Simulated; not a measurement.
## Run report: H$_{2}$, geometry relaxation

The run: geometry relaxation of H$_{2}$. Method and program: RKS PBE0-D4/def2-TZVP.

Figures and captions count atoms from 1; the log counts them from 0 in places.

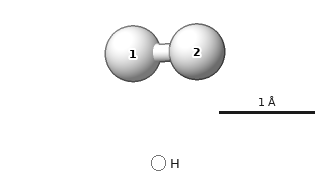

Figure 1. The starting structure (ball-and-stick view, seen at a tilt; atoms are numbered from 1 in the order of the input). Bond lengths as drawn: H–H 0.75 Å.

## Input
```yaml
crystal:
  periodic: [false, false, false]
  atoms:
    - {symbol: H, position_ang: [-1.403554, -1.487530, 1.276788]}
    - {symbol: H, position_ang: [-1.660387, -1.684694, 0.600285]}
basis:
  gaussian: {orbitals: def2-TZVP}
hamiltonian: {xc: pbe0, dispersion: d4}
relax: {f_tol: 0.005, max_steps: 200}
```

Hardware: 8 threads of Arm Neoverse V1, 23 GiB of memory available, shared host.

Launched with:
```bash
dft run in.yaml --threads 8 --pin off --events-out ev --progress --plain --max-ram 19148MiB
```

## Log
```
Functional definition: PBE0
  name "PBE0"
  cite "Adamo & Barone, J. Chem. Phys. 110, 6158 (1999) doi:10.1063/1.478522"
  cite "Perdew, Burke & Ernzerhof, Phys. Rev. Lett. 77, 3865 (1996) doi:10.1103/PhysRevLett.77.3865"
  parent pbe
  parameter a = 0.25
  parameter kappa = 0.804
  parameter beta = 0.06672455060314922
  exchange = (1 - a)*pbe_x(kappa = kappa, mu = beta*pi^2/3) + a*exact_x
  correlation = pbe_c(beta = beta)
88 factors; their error is unknown
mean field evaluation 1: about -31.7051 eV, gradient 5.0e0 eV
mean field evaluation 2: about -31.7885 eV, gradient 7.3e-1 eV
mean field evaluation 4: about -31.7884 eV, gradient 5.9e-2 eV
mean field evaluation 8: about -31.7884 eV, gradient 1.7e-5 eV
mean field -31.78838194 eV, -1.1682014893 hartree, gradient 1.7e-5 eV, S^2 0.000000; 0 other end points of the search recorded, 0 dependent functions left out
the calculation of the forces begins
reference -31.78839783 eV, -1.1682020732 hartree; 1, 1 occupied and 11, 11 virtual orbitals, 88 factors
relax step   1: F+E_penalty+E_count = -31.78998986 eV  Δ(F+E_penalty+E_count) = +0.000e0 eV  max|allowed force component| = 1.248e-1 eV/Å  Δτ_max = 0.0000 Å  (15 SCF iters, accepted)
these checks for a lower state are left out or cut short: starts, cluster_reference, orbital_swaps, neighbouring_geometries, increment
88 factors; their error is unknown
mean field evaluation 16: about -31.7887 eV, gradient 8.2e-6 eV
mean field -31.78865264 eV, -1.1682114375 hartree, gradient 8.2e-6 eV, S^2 0.000000; 0 other end points of the search recorded, 0 dependent functions left out
the calculation of the forces begins
reference -31.78866851 eV, -1.1682120205 hartree; 1, 1 occupied and 11, 11 virtual orbitals, 88 factors
relax step   2: F+E_penalty+E_count = -31.79025921 eV  Δ(F+E_penalty+E_count) = -2.693e-4 eV  max|allowed force component| = 2.317e-3 eV/Å  Δτ_max = 0.0019 Å  (18 SCF iters, accepted)
88 factors; their error is unknown
mean field -31.78865264 eV, -1.1682114375 hartree, gradient 8.1e-6 eV, S^2 0.000000; 1 other end points of the search recorded, 0 dependent functions left out
the calculation of the forces begins
reference -31.78866851 eV, -1.1682120205 hartree; 1, 1 occupied and 11, 11 virtual orbitals, 88 factors
Total energy: -31.79027507 eV, -1.1682710606 hartree
Atom 0 at    -1.404206    -1.488030     1.275071 Å, force    -0.000880    -0.000675    -0.002317 eV/Å
Atom 1 at    -1.659735    -1.684194     0.602002 Å, force     0.000880     0.000675     0.002317 eV/Å
Dipole moment:    -0.000000    -0.000000    -0.000000 e Å
```

## Trajectory as extended XYZ (Å, eV, eV/Å), 2 frames, from step=1 to step=2
```
2
Properties=species:S:1:pos:R:3:forces:R:3 step=1 energy=-31.78999
H    -1.4036   -1.4875    1.2768   -0.0474  -0.0364  -0.1248
H    -1.6604   -1.6847    0.6003    0.0474   0.0364   0.1248
2
Properties=species:S:1:pos:R:3:forces:R:3 step=2 energy=-31.79026
H    -1.4042   -1.4880    1.2751   -0.0009  -0.0007  -0.0023
H    -1.6597   -1.6842    0.6020    0.0009   0.0007   0.0023
```

## Results in brief

- outcome: converged
- total energy: −31.7903 eV
- mean-field energy: −31.7887 eV
- dispersion energy: −0.0016 eV
- SCF solution under orbital rotations: stable
- largest force (length of the vector) at the end: 0.003 eV/Å
- dipole moment: 0.00 D
- peak memory: 0.48 GiB

The PBE0-D4/def2-TZVP relaxation behind this (2 atoms in its input) took 0.15 s of wall time on 8 threads of Arm Neoverse V1. The machine was shared, and the program was a development build.
